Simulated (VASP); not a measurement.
# Where the states of LaAgSb₂ lie

LaAgSb₂ (space group P4/nmm, No. 129); a = 4.412 Å and c = 11.043 Å. An r²SCAN calculation by VASP (8 × 8 × 3 k-points). Zero is the Fermi level.

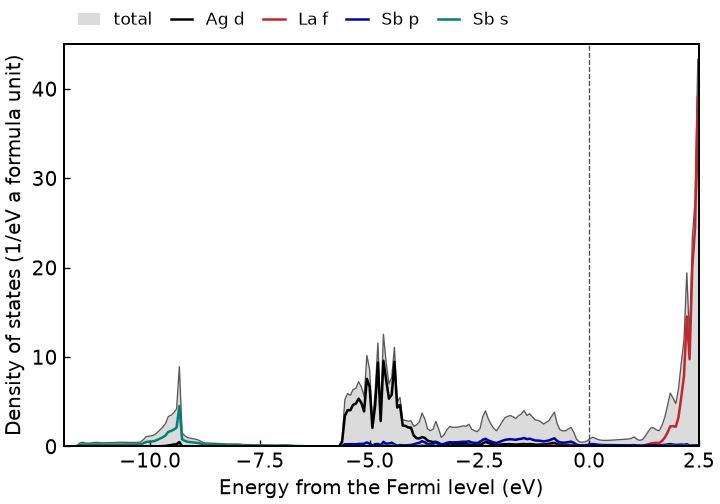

At the Fermi level there are 0.80 states per eV and formula unit. That is little beside the 2.5 that the 2 eV below average. From about −5.7 eV up to zero the filled states follow one another without a break and hold 20 electrons a formula unit; taken together they are mainly Ag d (about 45 %). The next group, from −11.7 to −6.5 eV, holds 4 electrons: mainly Sb s (about 50 %). The run's other 8 electrons a formula unit lie deeper. The curves by orbital and the shares of the total count only what lies inside spheres round the atoms; the rest lies between them. Spin–orbit coupling is left out; with Sb in the crystal it would split and shift some of these bands. r²SCAN puts the empty La 4f states 2 to 3 eV too low. LaAgSb₂ is reported in other crystal structures too.

Run time: 3.2 min on 4 MPI ranks of Intel Xeon Platinum 8488C (Sapphire Rapids), shared host (VASP, SCF and DOS, r2SCAN, LaAgSb2, 8 atoms, k-mesh 8×8×3, cutoff 400 eV).
